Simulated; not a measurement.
# Al2O3: a line through a two-coordinate scan

Aim: follow the energy of Al2O3 (P-6m2, No. 187; 5 atoms in the cell) along one coordinate, equal normal strain along x and y, with the other held at amplitude of mode 4 (15 cm⁻¹) = −0.119 Å.

Method: DFT LDA+D3(BJ), scalar-relativistic, plane waves, PAW.

4 further runs of the same task are left out: 1 that didn't finish, 3 set aside as unsound or not needed.

## (1) The starting structure

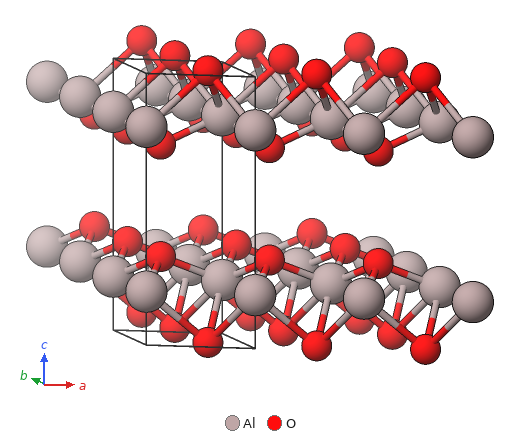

Start, viewed slightly off an axis; aluminium light grey, oxygen red. 3×3×1 cells are drawn. Atoms on the faces are drawn again on the opposite ones.

Coordinates:

```
Al O
1.0
     2.82168    0.00000    0.00000
    -1.41084    2.44364    0.00000
     0.00000    0.00000    6.93945
Al O
2 3
Direct
  0.00000 0.00000 0.19659
  0.00000 0.00000 0.80341
  0.33333 0.66667 0.29315
  0.66667 0.33333 0.00000
  0.33333 0.66667 0.70685
```

It goes back to an entry of the Materials Project, which need not be the stable form.

This cell was relaxed beforehand with the same method: volume 9.57 Å³/atom, gap on the mesh 4.80 eV.

## (2) The scan

The energy is mapped over a normal mode and a strain (zone-centre modes of the cell shown) (x along [1 0 0], y along [1 2 0], z along [0 0 1] of the conventional cell).

The axes are (1) amplitude of mode 4 (15 cm⁻¹), largest displacement in the unstrained cell: 7 values from −0.358 Å; (2) equal normal strain along x and y: 7 values from −4.00 %.

Nothing else is relaxed (the pattern is fixed in fractional coordinates). Energies count from the relaxed high-symmetry cell. Points are written as (first, second).

The modes come from a phonon run on the reference cell, made beforehand.

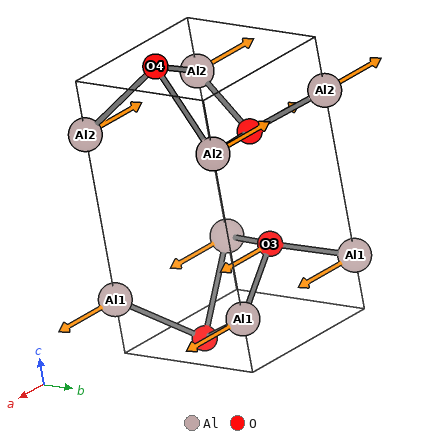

The reference structure; orange arrows give the pattern of the mode.

Displacement patterns for an amplitude of 1 (Å):

| atom | x1 | y1 | z1 |
| --- | --- | --- | --- |
| Al1 | 1.000 | 0.000 | 0.000 |
| Al2 | -1.000 | 0.000 | 0.000 |
| O3 | 0.925 | 0.000 | 0.000 |
| O4 | 0.000 | 0.000 | 0.000 |
| O5 | -0.925 | 0.000 | 0.000 |

## (3) Grid point (−0.119 Å, −4.00 %)

Contents of input.yaml:

```yaml
crystal:
  lattice:
    - [2.7088096723, 0.0, 0.0]
    - [-1.3544048361, 2.3458979902, 0.0]
    - [0.0, 0.0, 6.9394464647]
  atoms:
    - { symbol: Al, position: [-0.0422798254, 0.0, 0.1965910813] }
    - { symbol: Al, position: [0.0422798254, 0.0, 0.8034089187] }
    - { symbol: O, position: [0.2942360228, 0.6666666667, 0.2931479119] }
    - { symbol: O, position: [0.6666666667, 0.3333333333, 0.0] }
    - { symbol: O, position: [0.3724306439, 0.6666666667, 0.7068520881] }
basis:
  ecutwfc: 520.0
kpoints:
  mp_grid: { grid: [9, 9, 4] }
hamiltonian:
  xc: lda
  pseudopotentials: { kind: paw }
  dispersion: d3bj
scf:
  occupations: { method: gaussian, width: 0.05 }
output:
  forces: true
  stress: true
  eigenvalues: true
```

Started as:

```bash
$ dft run input.yaml --threads 1 --pin off --max-ram 2048MiB --backend cpu --events-out ev --progress --plain --runs-dir out
```

Output, shortened:

```text
Warning: the engine holds no damping parameters fitted to this dispersion correction and functional, so the run takes those fitted to pbe (hamiltonian.dispersion, under Limitations)
Warning: RAYON_NUM_THREADS=1 ignored (pool sized by the plan → 1); use --threads N
[...]
Pseudopotentials: kind: paw
Pseudopotential: Al, paw, valence charge 3, recommended cutoff 420 eV (normal), Al.paw
Pseudopotential: O, paw, valence charge 6, recommended cutoff 420 eV (normal), O.paw
Functional definition: SPW92
[...]
Crystal: 5 atoms, lattice volume = 44.097 Å³
Basis set: ecut = 520 eV, 1165 PW (Γ)
Bands: 17, of which v1, the nominal top of the filled ones, is band 12 counted from 1 (11 counted from 0)
Symmetry: 2 space group operations
Space group: C2 (ITA 5), of the structure as read, at distance tolerance 3.5e-5 Å
k-points: 95 of 324 (time reversal used)
[...]
SCF iter   1: F=—  HF=-2699.292394 eV  |F-HF|=—  |Δ(HF+E_count)|=         —  Δρ=1.61e-2  dr2=9.81e-2  ethr=1.77e-3  ⟨swp⟩=6.6  Hψ=10306  notcnv=0
[...]
SCF iter   7: F=-2699.260248 eV  HF=-2699.260248 eV  |F-HF|=3.86e-8  |Δ(HF+E_count)|=   3.62e-8  Δρ=1.51e-5  dr2=4.81e-8  ethr=4.17e-10  ⟨swp⟩=6.1  Hψ=7771  notcnv=0
[...]
SCF converged after 7 iterations
Free energy (F): -2699.260248 eV
[...]
E sigma→0 (E₀):  -2699.260248 eV
Fermi energy:    9.609401 eV
[...]
--- Forces (eV/Å), atoms counted from 1 ---
  atom   1  Al     0.15037062    -0.01858362    -1.10004772
  atom   2  Al    -0.15037062    -0.01858362     1.10004772
  atom   3  O     -0.04725887     0.01595360     1.24319896
  atom   4  O      0.00000000     0.00525852    -0.00000000
  atom   5  O      0.04725887     0.01595360    -1.24319896
[...]
--- Stress (GPa, compression-positive) ---
       33.658826      -0.000000       1.330931
       -0.000000      33.205340      -0.000000
        1.330931      -0.000000       6.615977
  P = ⅓ Tr σ = 24.4934 GPa (244.934 kbar)
--- Band table (eV; the first three rows and the last of 95) ---
  k-point 0: bands = ["-13.2214", "-11.7885", "-10.4975", "0.6716", "3.3019", "4.8430", "4.8526", "5.1996", "5.2017", "5.9176", "5.9188", "6.4114", "12.6313", "15.2849", "16.7321", "19.3703"]
[...]
```

Wall time 17 s (1 thread of Arm Neoverse N1, shared host); peak memory 0.36 GiB.

That is 371 meV from the zero.

## (4) The run at (−0.119 Å, −2.67 %)

Changes to input.yaml since step 3:

```diff
@@ -2,4 +2,4 @@
   lattice:
-    - [2.7088096723, 0.0, 0.0]
-    - [-1.3544048361, 2.3458979902, 0.0]
+    - [2.746337973, 0.0, 0.0]
+    - [-1.3731689865, 2.378398452, 0.0]
     - [0.0, 0.0, 6.9394464647]
```

Started as:

```bash
$ dft run input.yaml --threads 1 --pin off --max-ram 2048MiB --backend cpu --events-out ev --progress --plain --runs-dir out
```

Output, shortened:

```text
[...]
SCF converged after 7 iterations
Free energy (F): -2699.468555 eV
[...]
E sigma→0 (E₀):  -2699.468555 eV
Fermi energy:    9.147041 eV
[...]
--- Forces (eV/Å), atoms counted from 1 ---
  atom   1  Al     0.10281811    -0.01637441    -0.68191887
  atom   2  Al    -0.10281811    -0.01637441     0.68191887
  atom   3  O     -0.02977545     0.01687507     0.78949762
  atom   4  O      0.00000000    -0.00100300     0.00000000
  atom   5  O      0.02977545     0.01687507    -0.78949762
[...]
--- Stress (GPa, compression-positive) ---
       21.325501       0.000000       1.121855
        0.000000      20.873691       0.000000
        1.121855       0.000000       4.153311
  P = ⅓ Tr σ = 15.4508 GPa (154.508 kbar)
--- Band table (eV; the first three rows and the last of 95) ---
  k-point 0: bands = ["-13.3064", "-11.8867", "-10.6460", "0.5637", "3.1231", "4.5235", "4.5341", "4.8937", "4.8958", "5.5574", "5.5587", "6.1916", "11.9543", "14.6557", "16.0244", "18.9446"]
[...]
```

Run time: 17 s. Hardware: 1 thread of Arm Neoverse N1, shared host; peak memory 0.36 GiB.

That is 163 meV from the zero.

## (5) Point (−0.119 Å, −1.33 %)

Changes to input.yaml since step 4:

```diff
@@ -2,4 +2,4 @@
   lattice:
-    - [2.746337973, 0.0, 0.0]
-    - [-1.3731689865, 2.378398452, 0.0]
+    - [2.7841484413, 0.0, 0.0]
+    - [-1.3920742207, 2.4111432781, 0.0]
     - [0.0, 0.0, 6.9394464647]
```

Started as:

```bash
$ dft run input.yaml --threads 1 --pin off --max-ram 2048MiB --backend cpu --events-out ev --progress --plain --runs-dir out
```

Output, shortened:

```text
Warning: the engine holds no damping parameters fitted to this dispersion correction and functional, so the run takes those fitted to pbe (hamiltonian.dispersion, under Limitations)
Warning: RAYON_NUM_THREADS=1 ignored (pool sized by the plan → 1); use --threads N
[...]
[... 4 set-up lines as earlier in the session ...]
[...]
Crystal: 5 atoms, lattice volume = 46.584 Å³
Basis set: ecut = 520 eV, 1249 PW (Γ)
Bands: 17, of which v1, the nominal top of the filled ones, is band 12 counted from 1 (11 counted from 0)
[... 1 set-up line as earlier in the session ...]
Space group: C2 (ITA 5), of the structure as read, at distance tolerance 3.6e-5 Å
k-points: 95 of 324 (time reversal used)
[...]
SCF iter   1: F=—  HF=-2699.618784 eV  |F-HF|=—  |Δ(HF+E_count)|=         —  Δρ=1.51e-2  dr2=9.14e-2  ethr=1.77e-3  ⟨swp⟩=6.4  Hψ=10168  notcnv=0
[...]
SCF iter   7: F=-2699.589923 eV  HF=-2699.589923 eV  |F-HF|=1.86e-8  |Δ(HF+E_count)|=   3.49e-8  Δρ=1.13e-5  dr2=2.75e-8  ethr=4.17e-10  ⟨swp⟩=6.0  Hψ=7774  notcnv=0
[...]
SCF converged after 7 iterations
Free energy (F): -2699.589923 eV
[...]
E sigma→0 (E₀):  -2699.589923 eV
Fermi energy:    8.697297 eV
[...]
--- Forces (eV/Å), atoms counted from 1 ---
  atom   1  Al     0.05668399    -0.01410963    -0.31033976
  atom   2  Al    -0.05668399    -0.01410963     0.31033976
  atom   3  O     -0.01343327     0.01777770     0.38335416
  atom   4  O      0.00000000    -0.00733837    -0.00000000
  atom   5  O      0.01343327     0.01777770    -0.38335416
[...]
--- Stress (GPa, compression-positive) ---
       10.322741       0.000000       0.922402
        0.000000       9.873992       0.000000
        0.922401       0.000000       2.043374
  P = ⅓ Tr σ = 7.4134 GPa (74.134 kbar)
--- Band table (eV; the first three rows and the last of 95) ---
  k-point 0: bands = ["-13.3872", "-11.9812", "-10.7915", "0.4598", "2.9468", "4.2173", "4.2287", "4.6008", "4.6030", "5.2139", "5.2154", "5.9756", "11.2957", "14.0473", "15.3382", "18.5303"]
[...]
```

Wall time 18 s (1 thread of Arm Neoverse N1, shared host); peak memory 0.37 GiB.

That is 42 meV from the zero.

## (6) Point (−0.119 Å, 0.00 %)

Changes to input.yaml since step 5:

```diff
@@ -2,4 +2,4 @@
   lattice:
-    - [2.7841484413, 0.0, 0.0]
-    - [-1.3920742207, 2.4111432781, 0.0]
+    - [2.821676742, 0.0, 0.0]
+    - [-1.410838371, 2.4436437398, 0.0]
     - [0.0, 0.0, 6.9394464647]
```

Started as:

```bash
$ dft run input.yaml --threads 1 --pin off --max-ram 2048MiB --backend cpu --events-out ev --progress --plain --runs-dir out
```

Output, shortened:

```text
Warning: the engine holds no damping parameters fitted to this dispersion correction and functional, so the run takes those fitted to pbe (hamiltonian.dispersion, under Limitations)
Warning: RAYON_NUM_THREADS=1 ignored (pool sized by the plan → 1); use --threads N
[...]
[... 4 set-up lines as earlier in the session ...]
[...]
Crystal: 5 atoms, lattice volume = 47.849 Å³
Basis set: ecut = 520 eV, 1261 PW (Γ)
Bands: 17, of which v1, the nominal top of the filled ones, is band 12 counted from 1 (11 counted from 0)
[... 2 set-up lines as earlier in the session ...]
k-points: 95 of 324 (time reversal used)
[...]
SCF iter   1: F=—  HF=-2699.658337 eV  |F-HF|=—  |Δ(HF+E_count)|=         —  Δρ=1.46e-2  dr2=8.95e-2  ethr=1.77e-3  ⟨swp⟩=6.2  Hψ=10012  notcnv=0
[...]
SCF iter   7: F=-2699.630659 eV  HF=-2699.630659 eV  |F-HF|=1.45e-8  |Δ(HF+E_count)|=   2.83e-8  Δρ=1.06e-5  dr2=2.37e-8  ethr=4.17e-10  ⟨swp⟩=6.0  Hψ=7731  notcnv=0
[...]
SCF converged after 7 iterations
Free energy (F): -2699.630659 eV
[...]
E sigma→0 (E₀):  -2699.630659 eV
Fermi energy:    8.267245 eV
[...]
--- Forces (eV/Å), atoms counted from 1 ---
  atom   1  Al     0.01265732    -0.01183409     0.01368473
  atom   2  Al    -0.01265732    -0.01183409    -0.01368473
  atom   3  O      0.00158554     0.01865069     0.02626898
  atom   4  O      0.00000000    -0.01363390     0.00000000
  atom   5  O     -0.00158554     0.01865069    -0.02626898
[...]
--- Stress (GPa, compression-positive) ---
        0.671436       0.000000       0.735687
        0.000000       0.227095       0.000000
        0.735686       0.000000       0.269914
  P = ⅓ Tr σ = 0.3895 GPa (3.895 kbar)
--- Band table (eV; the first three rows and the last of 95) ---
  k-point 0: bands = ["-13.4632", "-12.0713", "-10.9318", "0.3608", "2.7753", "3.9280", "3.9402", "4.3241", "4.3265", "4.8911", "4.8927", "5.7665", "10.6650", "13.4676", "14.6825", "18.1329"]
[...]
```

Wall time 17 s (1 thread of Arm Neoverse N1, shared host); peak memory 0.37 GiB.

On the map this point reads 1.1 meV.

## (7) The run at (−0.119 Å, 1.33 %)

Changes to input.yaml since step 6:

```diff
@@ -2,4 +2,4 @@
   lattice:
-    - [2.821676742, 0.0, 0.0]
-    - [-1.410838371, 2.4436437398, 0.0]
+    - [2.8592050426, 0.0, 0.0]
+    - [-1.4296025213, 2.4761442016, 0.0]
     - [0.0, 0.0, 6.9394464647]
```

Started as:

```bash
$ dft run input.yaml --threads 1 --pin off --max-ram 2048MiB --backend cpu --events-out ev --progress --plain --runs-dir out
```

Output, shortened:

```text
[...]
SCF converged after 7 iterations
Free energy (F): -2699.599419 eV
[...]
E sigma→0 (E₀):  -2699.599419 eV
Fermi energy:    7.854865 eV
[...]
--- Forces (eV/Å), atoms counted from 1 ---
  atom   1  Al    -0.02961501    -0.00954092     0.29723155
  atom   2  Al     0.02961501    -0.00954092    -0.29723155
  atom   3  O      0.01545424     0.01949589    -0.28914958
  atom   4  O      0.00000000    -0.01991111    -0.00000000
  atom   5  O     -0.01545424     0.01949589     0.28914958
[...]
--- Stress (GPa, compression-positive) ---
       -7.843727       0.000000       0.560201
        0.000000      -8.282475       0.000000
        0.560201       0.000000      -1.225824
  P = ⅓ Tr σ = -5.7840 GPa (-57.840 kbar)
--- Band table (eV; the first three rows and the last of 95) ---
  k-point 0: bands = ["-13.5354", "-12.1582", "-11.0687", "0.2657", "2.6069", "3.6524", "3.6653", "4.0606", "4.0630", "4.5849", "4.5866", "5.5623", "10.0568", "12.9111", "14.0509", "17.7485"]
[...]
```

Run time: 18 s. Hardware: 1 thread of Arm Neoverse N1, shared host; peak memory 0.37 GiB.

On the map this point reads 32 meV.

## (8) The run at (−0.119 Å, 2.67 %)

Changes to input.yaml since step 7:

```diff
@@ -2,4 +2,4 @@
   lattice:
-    - [2.8592050426, 0.0, 0.0]
-    - [-1.4296025213, 2.4761442016, 0.0]
+    - [2.897015511, 0.0, 0.0]
+    - [-1.4485077555, 2.5088890277, 0.0]
     - [0.0, 0.0, 6.9394464647]
```

Started as:

```bash
$ dft run input.yaml --threads 1 --pin off --max-ram 2048MiB --backend cpu --events-out ev --progress --plain --runs-dir out
```

Output, shortened:

```text
[...]
SCF converged after 7 iterations
Free energy (F): -2699.502062 eV
[...]
E sigma→0 (E₀):  -2699.502062 eV
Fermi energy:    7.453721 eV
[...]
--- Forces (eV/Å), atoms counted from 1 ---
  atom   1  Al    -0.07042598    -0.00722533     0.54575155
  atom   2  Al     0.07042598    -0.00722533    -0.54575155
  atom   3  O      0.02831448     0.02031968    -0.56862799
  atom   4  O     -0.00000000    -0.02618947     0.00000000
  atom   5  O     -0.02831448     0.02031968     0.56862799
[...]
--- Stress (GPa, compression-positive) ---
      -15.389736      -0.000000       0.394575
       -0.000000     -15.821708       0.000000
        0.394574       0.000000      -2.488535
  P = ⅓ Tr σ = -11.2333 GPa (-112.333 kbar)
--- Band table (eV; the first three rows and the last of 95) ---
  k-point 0: bands = ["-13.6047", "-12.2430", "-11.2032", "0.1733", "2.4402", "3.3878", "3.4013", "3.8074", "3.8100", "4.2922", "4.2939", "5.3615", "9.4662", "12.3729", "13.4379", "17.3741"]
[...]
```

Run time: 17 s. Hardware: 1 thread of Arm Neoverse N1, shared host; peak memory 0.37 GiB.

That is 130 meV from the zero.

## (9) Grid point (−0.119 Å, 4.00 %)

Changes to input.yaml since step 8:

```diff
@@ -2,4 +2,4 @@
   lattice:
-    - [2.897015511, 0.0, 0.0]
-    - [-1.4485077555, 2.5088890277, 0.0]
+    - [2.9345438117, 0.0, 0.0]
+    - [-1.4672719058, 2.5413894894, 0.0]
     - [0.0, 0.0, 6.9394464647]
```

Started as:

```bash
$ dft run input.yaml --threads 1 --pin off --max-ram 2048MiB --backend cpu --events-out ev --progress --plain --runs-dir out
```

Output, shortened:

```text
[...]
SCF converged after 7 iterations
Free energy (F): -2699.346357 eV
[...]
E sigma→0 (E₀):  -2699.346357 eV
Fermi energy:    7.069261 eV
[...]
--- Forces (eV/Å), atoms counted from 1 ---
  atom   1  Al    -0.10917436    -0.00493544     0.75894450
  atom   2  Al     0.10917436    -0.00493544    -0.75894450
  atom   3  O      0.04001701     0.02110786    -0.81146512
  atom   4  O     -0.00000000    -0.03234498    -0.00000000
  atom   5  O     -0.04001701     0.02110786     0.81146512
[...]
--- Stress (GPa, compression-positive) ---
      -21.957195      -0.000000       0.241106
       -0.000000     -22.381378      -0.000000
        0.241106      -0.000000      -3.531993
  P = ⅓ Tr σ = -15.9569 GPa (-159.569 kbar)
--- Band table (eV; the first three rows and the last of 95) ---
  k-point 0: bands = ["-13.6705", "-12.3249", "-11.3338", "0.0848", "2.2773", "3.1373", "3.1515", "3.5675", "3.5702", "4.0161", "4.0178", "5.1669", "8.9014", "11.8600", "12.8516", "17.0146"]
[...]
```

Wall time 19 s (1 thread of Arm Neoverse N1, shared host); peak memory 0.38 GiB.

On the map this point reads 285 meV.

## (10) Results

```
equal normal strain along x and y (%)  step  energy (meV)  slope (meV per %)  pressure (GPa)  band gap on the k-mesh (eV)  largest force on an atom (eV/Å)
                                −4.00     3           371               −192            24.5                         6.04                             1.24
                                −2.67     4           163               −123            15.5                         5.62                             0.79
                                −1.33     5            42                −60             7.4                         5.20                             0.38
                                 0.00     6           1.1                 −3             0.4                         4.80                             0.03
                                 1.33     7            32                 49            −5.8                         4.40                             0.30
                                 2.67     8           130                 96           −11.2                         4.03                             0.57
                                 4.00     9           285                138           −16.0                         3.67                             0.81
```

Energies count from the relaxed high-symmetry cell. Slopes come from the forces (and the stress, where the cell changes), not from differences of energies.

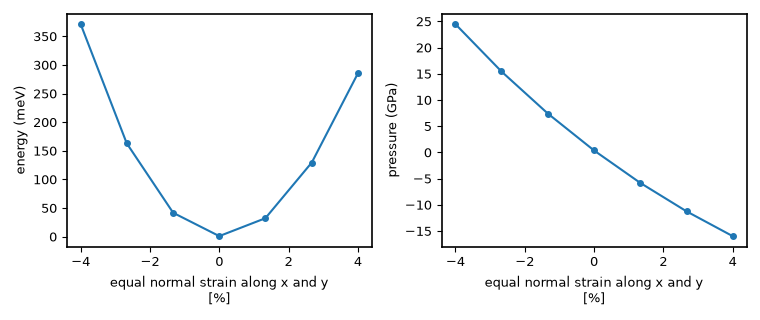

Energy and pressure along the line.

In words: Along the line the energy is lowest at 0.00 %, 1.1 meV from the zero. Energies and slopes round the minimum, fitted together, put the minimum at 0.067 %, with a curvature of about 40 meV per %². The well is lopsided: two grid steps out, the energy rises by 162 meV towards smaller values and 129 meV towards larger ones. The highest point computed, at −4.00 %, lies 370 meV above the lowest. This is one cut through a surface in two coordinates; the map's lowest point lies off it. A rigid map gives upper bounds: relaxing the other coordinates can only lower a point.

These are semilocal Kohn-Sham gaps, which aren't the measured quantity. Such gaps usually fall short of the measured ones.
